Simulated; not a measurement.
**Run report: SiH₃Cl, single-point calculation**

System: SiH₃Cl.
Method: RKS PBE-D4/def2-TZVPPD.

The geometry is one partner of a complex, in the basis of both. The input adds 3 ghost centres (basis functions without nuclei or electrons, not drawn) at the places of a partner molecule, so the energy is that in the basis of the pair. The geometry comes from this level: PBE0-D4/def2-TZVP.

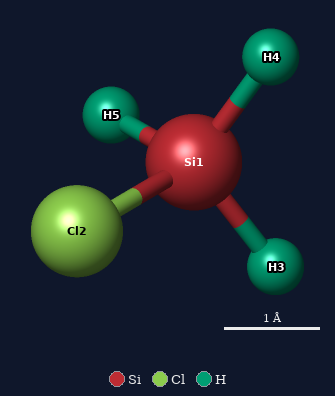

Figure 1. The input geometry (ball-and-stick view, seen at a tilt; atoms are numbered from 1 in the order of the input).

Results in brief

```csv
quantity,value
outcome,converged
total energy,−20441.5303 eV
mean-field energy,−20441.4554 eV
dispersion energy,−0.0749 eV
SCF solution under orbital rotations,stable
hardware,"4 threads of Arm Neoverse V1, 23 GiB of memory available, shared host"
wall time,3.3 s (CPU time 8.3 s)
peak memory,0.48 GiB
```

Input file
```yaml
crystal:
  periodic: [false, false, false]
  atoms:
    - {symbol: Si, position_ang: [-0.047405, 0.153732, -1.552432]}
    - {symbol: Cl, position_ang: [-1.016311, -1.562207, -0.952172]}
    - {symbol: H, position_ang: [1.404584, -0.014867, -1.328141]}
    - {symbol: H, position_ang: [-0.579917, 1.295838, -0.777959]}
    - {symbol: H, position_ang: [-0.328201, 0.336299, -2.996138]}
basis:
  gaussian:
    orbitals: "def2-TZVPPD.json"
    ghost_atoms:
      - {symbol: Se, position_ang: [0.630046, -0.464619, 2.195974]}
      - {symbol: H, position_ang: [-0.831954, -0.369179, 2.241072]}
      - {symbol: H, position_ang: [0.769058, 0.625104, 3.169597]}
hamiltonian: {xc: pbe, dispersion: d4}
```

Launch command:
```bash
dft run in.yaml --threads 4 --pin off --events-out ev --progress --plain --max-ram 9574MiB
```

Log
```
Functional definition: PBE
  name "PBE"
  cite "Perdew, Burke & Ernzerhof, Phys. Rev. Lett. 77, 3865 (1996) doi:10.1103/PhysRevLett.77.3865"
  parent pbe
  parameter kappa = 0.804
  parameter beta = 0.06672455060314922
  exchange = pbe_x(kappa = kappa, mu = beta*pi^2/3)
  correlation = pbe_c(beta = beta)
1325 factors; their error is unknown
mean field evaluation 1: about -20440.5720 eV, gradient 1.6e1 eV
mean field evaluation 2: about -20440.9552 eV, gradient 1.4e1 eV
mean field evaluation 4: about -20441.4715 eV, gradient 1.1e0 eV
mean field evaluation 8: about -20441.4553 eV, gradient 2.4e-1 eV
mean field evaluation 16: about -20441.4553 eV, gradient 9.4e-6 eV
mean field -20441.45533778 eV, -751.2096279475 hartree, gradient 9.4e-6 eV, S^2 0.000000; 0 other end points of the search recorded, 0 dependent functions left out
reference -20441.45539096 eV, -751.2096299016 hartree; 17, 17 occupied and 224, 224 virtual orbitals, 1325 factors
Total energy: -20441.53031756 eV, -751.2123834033 hartree
```
